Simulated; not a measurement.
Cu2W: single-point calculation

- system: Cu2W (Pn-3m, 6 atoms in the cell)
- method: DFT, PBE, plane waves, PAW, no spin polarisation

The structure was made by a generator, so it may or may not be a known phase.

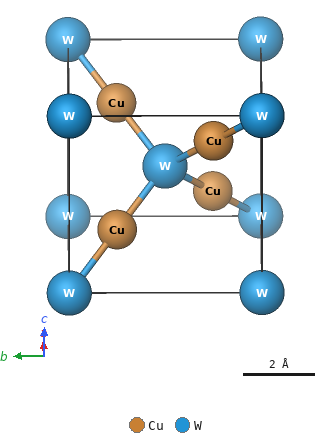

Figure 1. The structure as given in the input (ball-and-stick view of the cell of the calculation, seen at an oblique angle). An atom can appear more than once, as a periodic image. Near neighbours in the periodic cell (some may lie outside the picture): Cu has 2 W at 2.37 Å; W has 4 Cu at 2.37 Å.

**Input file**
```yaml
crystal:
  lattice:
    - [5.4720046513, 0.0, 0.0]
    - [0.0, 5.4720046513, 0.0]
    - [0.0, 0.0, 5.4720046513]
  atoms:
    - { symbol: Cu, position: [0.25, 0.75, 0.25] }
    - { symbol: Cu, position: [0.75, 0.25, 0.25] }
    - { symbol: Cu, position: [0.25, 0.25, 0.75] }
    - { symbol: Cu, position: [0.75, 0.75, 0.75] }
    - { symbol: W, position: [0.0, 0.0, 0.0] }
    - { symbol: W, position: [0.5, 0.5, 0.5] }
basis:
  ecutwfc: "450 eV"
kpoints:
  mp_grid: { grid: [8, 8, 8], shift: [0.5, 0.5, 0.5] }
hamiltonian:
  xc: pbe
scf:
  occupations: { method: gaussian, width: 0.1 }
  mixing: { algorithm: broyden, beta: 0.2 }
output:
  forces: true
  eigenvalues: true
  stress: true
```

Run on 1 thread of Arm Neoverse N1, 24 GiB of memory available, shared host.

Run as:
```bash
dft run input.yaml --threads 1 --pin off --max-ram 2560MiB --backend cpu --events-out ev --progress --plain --runs-dir out
```

**What the program printed**
```
Engine: dft, aarch64-unknown-linux-gnu
Pseudopotentials: kind: paw
Pseudopotential: Cu, paw, valence charge 19, recommended cutoff 420 eV (normal), Cu.paw
Pseudopotential: W, paw, valence charge 14, recommended cutoff 420 eV (normal), W.paw
Functional definition: PBE
  parameter kappa = 0.804
  parameter beta = 0.06672455060314922
  exchange = pbe_x(kappa = kappa, mu = beta*pi^2/3)
  correlation = pbe_c(beta = beta)
Crystal: 6 atoms, lattice volume = 163.847 Å³
Basis set: ecut = 450 eV, 3575 PW (Γ), exchange–correlation on 80×80×80 points (8 copies of the dense FFT grid, shifted against one another)
Bands: 63, of which v1, the nominal top of the filled ones, is band 52 counted from 1 (51 counted from 0)
Symmetry: 48 space group operations
Space group: Pn-3m (ITA 224), of the structure as read, at distance tolerance 5.5e-5 Å
k-points: 20 of 512
Non-local potential: Cu, projectors of the file, l = 0: 3, l = 1: 2, l = 2: 3, l = 3: 1
Non-local potential: W, projectors of the file, l = 0: 3, l = 1: 2, l = 2: 2, l = 3: 1
PAW form: soft (Blöchl's): semilocal exchange-correlation on the pseudo side does not see the compensation charge
PAW one-centre angular grid: Cu, 590 points (default); XC on 64 Gauss nodes
PAW one-centre angular grid: W, 590 points (default); XC on 64 Gauss nodes
Initial density: superposition of atomic densities (neutral atoms: chi_scale 0, normalization atom), corrected by the library's trained network
Initial wavefunctions: pseudopotential atomic-orbital guess
Functional: x = pbe(κ = 0.804, μ = 0.2195149727645171), c = pbe(β = 0.06672455060314922)
SCF iter   1: F=—  HF=-47253.720839 eV  |F-HF|=—  |Δ(HF+E_count)|=         —  Δρ=1.49e-2  dr2=2.09e-1  ethr=1.77e-3  ⟨swp⟩=6.0  Hψ=4709  notcnv=0
preconditioner: auto → LDOS  [metal: Δε(μ)=0.017 eV  Ē_g=4.534 eV  σ=0.100 eV  W_gap=0.09  n_scr=32 (ndim 8)  ℏωp=21.7 eV  f_vac=0.105  D(μ)=14.00/eV (n_scr^D=170)  β=0.2 kept]
SCF iter   2: F=—  HF=-47253.700881 eV  |F-HF|=—  |Δ(HF+E_count)|=   2.00e-2  Δρ=7.25e-3  dr2=4.75e-2  ethr=2.01e-4  ⟨swp⟩=1.4  Hψ=1493  notcnv=0  κ⁻¹=1.0e0(r=1)
SCF iter   3: F=—  HF=-47253.696914 eV  |F-HF|=—  |Δ(HF+E_count)|=   3.97e-3  Δρ=3.68e-3  dr2=1.32e-2  ethr=4.57e-5  ⟨swp⟩=1.1  Hψ=1233  notcnv=0  κ⁻¹=8.2e-3(r=2)
SCF iter   4: F=—  HF=-47253.695913 eV  |F-HF|=—  |Δ(HF+E_count)|=   1.00e-3  Δρ=1.47e-3  dr2=5.14e-3  ethr=1.27e-5  ⟨swp⟩=1.3  Hψ=1253  notcnv=0  κ⁻¹=1.5e-4(r=3)
SCF iter   5: F=—  HF=-47253.696475 eV  |F-HF|=—  |Δ(HF+E_count)|=   5.62e-4  Δρ=1.73e-3  dr2=3.93e-3  ethr=4.94e-6  ⟨swp⟩=2.1  Hψ=1598  notcnv=0  κ⁻¹=7.3e-5(r=4)
SCF iter   6: F=—  HF=-47253.696024 eV  |F-HF|=—  |Δ(HF+E_count)|=   4.51e-4  Δρ=5.61e-4  dr2=2.75e-4  ethr=3.78e-6  ⟨swp⟩=1.0  Hψ=1230  notcnv=0  κ⁻¹=1.9e-5(r=5)
SCF iter   7: F=—  HF=-47253.696034 eV  |F-HF|=—  |Δ(HF+E_count)|=   1.01e-5  Δρ=2.45e-4  dr2=4.88e-5  ethr=2.64e-7  ⟨swp⟩=2.4  Hψ=1919  notcnv=0  κ⁻¹=2.2e-6(r=6)
SCF iter   8: F=—  HF=-47253.696024 eV  |F-HF|=—  |Δ(HF+E_count)|=   1.08e-5  Δρ=9.37e-5  dr2=7.99e-6  ethr=4.70e-8  ⟨swp⟩=2.0  Hψ=1387  notcnv=0  κ⁻¹=2.2e-6(r=7)
SCF iter   9: F=—  HF=-47253.696033 eV  |F-HF|=—  |Δ(HF+E_count)|=   9.83e-6  Δρ=3.19e-5  dr2=8.93e-7  ethr=7.68e-9  ⟨swp⟩=2.0  Hψ=1806  notcnv=0  κ⁻¹=9.6e-8(r=8)
SCF iter  10: F=—  HF=-47253.696034 eV  |F-HF|=—  |Δ(HF+E_count)|=   1.00e-6  Δρ=1.92e-5  dr2=3.59e-7  ethr=8.58e-10  ⟨swp⟩=2.0  Hψ=1847  notcnv=0  κ⁻¹=4.2e-8(r=8)
SCF iter  11: F=—  HF=-47253.696035 eV  |F-HF|=—  |Δ(HF+E_count)|=   6.79e-8  Δρ=1.01e-5  dr2=1.10e-7  ethr=3.45e-10  ⟨swp⟩=2.0  Hψ=2208  notcnv=0  κ⁻¹=2.2e-8(r=8)
SCF iter  12: F=-47253.696035 eV  HF=-47253.696035 eV  |F-HF|=1.02e-8  |Δ(HF+E_count)|=   1.17e-8  Δρ=3.44e-6  dr2=1.54e-8  ethr=9.62e-11  ⟨swp⟩=8.1  Hψ=4083  notcnv=0
SCF 1 converged in 12 iterations: F = -47253.696035 eV  dr2 = 1.54e-8
  greatest PAW one-centre occupation: 1.000 electrons in one spin orbital (limit 2), on the Cu atom at site 3 (counted from 0), in its partial waves of l = 0
```

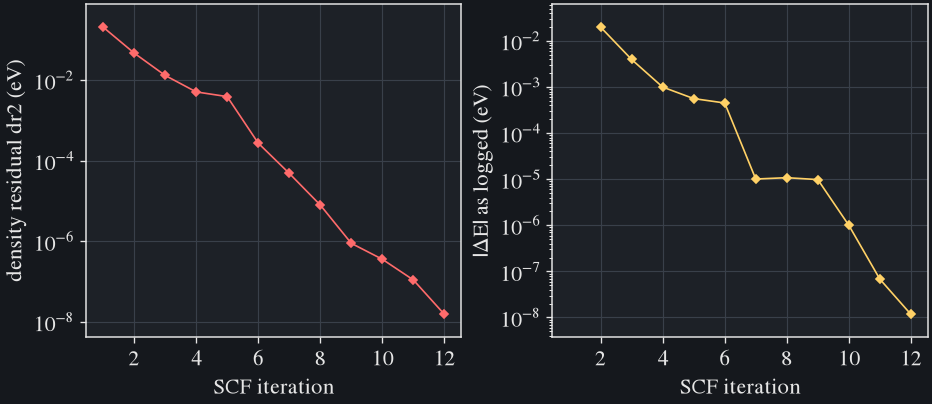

Figure 2. Convergence of the self-consistent field: density residual dr2 and size of the energy change against the SCF iteration. The residual falls at every step.

```
SCF converged after 12 iterations
Stability not checked: this state was not tested for a lower state beside it, because the mixer in use, unlike msr1, does not test its closes by its own steps (another_mixer; see scf.mixing.algorithm and scf.lower_state_search)
Free energy (F): -47253.696035 eV
Harris-Foulkes:  -47253.696035 eV  (|F-HF|=1.02e-8)
Internal energy: -47253.624769 eV  (E = F + TS)
E sigma→0 (E₀):  -47253.660402 eV
Entropy (-TS):   -0.071266 eV (-11.878 meV/atom)
Fermi energy:    6.715984 eV
--- Per-component energies (eV) ---
  E_band       = -2766.311235
  E_kinetic    = 2079.374866
  E_local      = -25625.835253  (includes V_loc(G=0)·N_el)
  E_nonlocal   = 1555.422289
  E_hartree    = 11087.841280
  E_xc         = -874.812953
  E_vxc        = -916.376537  (∫ρ·V_xc dr)
  E_paw        = -23764.887134  (= ΣΔE_a)
  E_vpaw       = -2034.598268  (= ΣTr[D̂ρ^β])
  E_aug_tail   = 0.000466  (compensation charges beyond the density's cutoff)
  E_ewald      = -11710.728330
  E_smearing   = -0.071266  (= −TS)
  E_closure    = -0.000000  (closes the sum)
  Σ components = -47253.696035   (vs F -47253.696035, Δ=0.00e0)
--- Forces (eV/Å), atoms counted from 1 ---
  atom   1  Cu     0.00000000    -0.00000000    -0.00000000
  atom   2  Cu     0.00000000    -0.00000000     0.00000000
  atom   3  Cu     0.00000000    -0.00000000     0.00000000
  atom   4  Cu     0.00000000     0.00000000     0.00000000
  atom   5  W      0.00000000    -0.00000000    -0.00000000
  atom   6  W     -0.00000000     0.00000000     0.00000000
  max |Σ_I F_I| component: 9.40e-28 eV/Å
--- Stress (GPa, compression-positive) ---
       -0.006259      -0.000000       0.000000
        0.000000      -0.006259       0.000000
        0.000000       0.000000      -0.006259
  P = ⅓ Tr σ = -0.0063 GPa (-0.063 kbar)
--- Band table (eV; the first three rows and the last of 20) ---
  k-point 0: bands = ["-105.8328", "-105.8328", "-105.8328", "-105.8328", "-67.0877", "-67.0828", "-63.5843", "-63.5843", "-63.5841", "-63.5772", "-62.9998", "-62.9998", "-62.9996", "-62.9996", "-62.9996", "-62.9996", "-62.9996", "-62.9996", "-31.3504", "-31.3504", "-31.3500", "-31.3387", "-31.3382", "-31.3382", "1.2581", "2.8294", "2.8311", "2.8311", "3.2622", "3.2622", "3.6648", "3.7073", "3.7097", "3.7097", "4.0193", "4.0193", "4.0495", "4.4334", "4.4334", "4.4387", "4.4596", "4.4596", "4.6230", "4.6230", "4.6273", "5.2626", "5.5103", "5.5103", "6.1943", "6.1943", "6.2515", "6.5155", "6.5155", "6.5424", "7.9998", "7.9998", "8.7001", "8.7001", "8.9405", "11.0305", "11.3837", "11.3837", "11.7048"]
  k-point 1: bands = ["-105.8328", "-105.8328", "-105.8328", "-105.8328", "-67.0873", "-67.0832", "-63.5843", "-63.5843", "-63.5836", "-63.5777", "-62.9998", "-62.9998", "-62.9996", "-62.9996", "-62.9996", "-62.9996", "-62.9996", "-62.9996", "-31.3503", "-31.3502", "-31.3491", "-31.3396", "-31.3385", "-31.3384", "1.4020", "2.8052", "2.8520", "2.8538", "3.2927", "3.2984", "3.5900", "3.6629", "3.6843", "3.7300", "3.9213", "3.9964", "4.0302", "4.3729", "4.4273", "4.4405", "4.4646", "4.4665", "4.5879", "4.6119", "4.6176", "4.9365", "5.6347", "5.7015", "6.1614", "6.1732", "6.4055", "6.5271", "6.5925", "6.6301", "7.8095", "7.9199", "8.6028", "8.8021", "9.2250", "10.3348", "11.0389", "11.2755", "11.7449"]
  k-point 2: bands = ["-105.8328", "-105.8328", "-105.8328", "-105.8328", "-67.0867", "-67.0839", "-63.5843", "-63.5843", "-63.5826", "-63.5787", "-62.9997", "-62.9997", "-62.9997", "-62.9996", "-62.9996", "-62.9996", "-62.9996", "-62.9996", "-31.3499", "-31.3498", "-31.3475", "-31.3412", "-31.3388", "-31.3387", "1.6760", "2.6966", "2.8869", "2.8891", "3.3414", "3.3690", "3.4971", "3.6199", "3.6376", "3.7368", "3.7850", "3.9527", "3.9994", "4.1795", "4.4247", "4.4555", "4.4750", "4.4791", "4.5490", "4.5761", "4.6032", "4.6376", "5.9128", "5.9185", "6.2317", "6.2686", "6.5016", "6.5613", "6.6588", "6.6886", "7.4855", "7.7056", "8.6327", "9.0321", "9.4703", "9.6553", "10.5252", "10.9421", "11.8243"]
  k-point 19: bands = ["-105.8328", "-105.8328", "-105.8328", "-105.8328", "-67.0877", "-67.0828", "-63.5843", "-63.5843", "-63.5841", "-63.5772", "-62.9998", "-62.9998", "-62.9998", "-62.9996", "-62.9996", "-62.9996", "-62.9996", "-62.9996", "-31.3500", "-31.3500", "-31.3497", "-31.3391", "-31.3388", "-31.3388", "2.2675", "2.7971", "2.8420", "2.8420", "3.2756", "3.2756", "3.7647", "3.7816", "3.7816", "3.9983", "3.9983", "4.0307", "4.2111", "4.2938", "4.2938", "4.4829", "4.4829", "4.4909", "4.6070", "4.6070", "4.6430", "5.1345", "5.3871", "5.3871", "5.4948", "5.8676", "5.8676", "5.9779", "6.7165", "6.7165", "7.7286", "7.7286", "7.7757", "8.1503", "8.1503", "9.5397", "9.5397", "9.7410", "14.9641"]
```

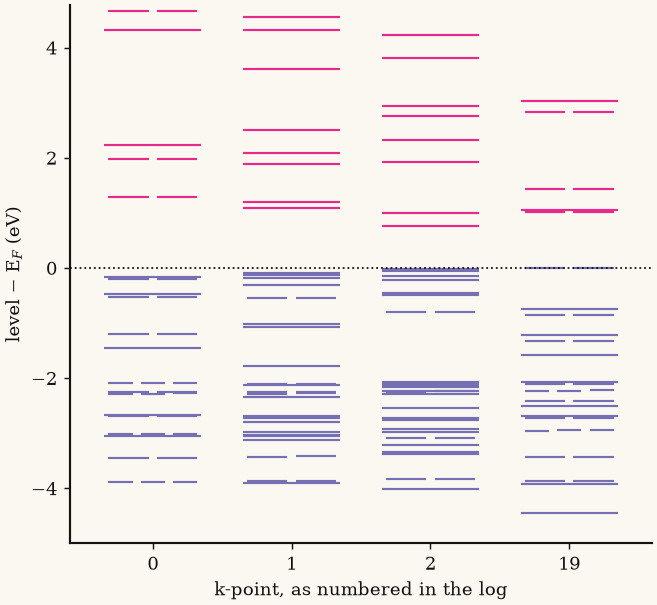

Figure 3. Kohn–Sham levels near the Fermi level (dotted) at the few k-points that the log prints; levels within 0.02 eV of each other stand side by side. The system is metallic on the full mesh.

**Results in brief**

```json
{"quantity": "outcome", "value": "converged"}
{"quantity": "space group (tolerance 0.01 Å)", "value": "Pn-3m (224)"}
{"quantity": "electrons treated", "value": "104"}
{"quantity": "free energy", "value": "−47253.6960 eV"}
{"quantity": "Fermi energy", "value": "6.716 eV"}
{"quantity": "gap on the k-point mesh", "value": "none (metallic)"}
{"quantity": "pressure", "value": "−0.01 GPa"}
{"quantity": "largest force (length of the vector)", "value": "under 0.001 eV/Å"}
{"quantity": "wall time", "value": "29 s"}
{"quantity": "peak memory", "value": "0.49 GiB"}
```

Settings chosen away from the usual ones: kpoints.mp_grid.shift set to [0.5, 0.5, 0.5]; scf.mixing.algorithm set to broyden; scf.mixing.beta set to 0.2; basis.ecutwfc set to 450 eV (from 420). Spin–orbit coupling is left out, which matters for W.
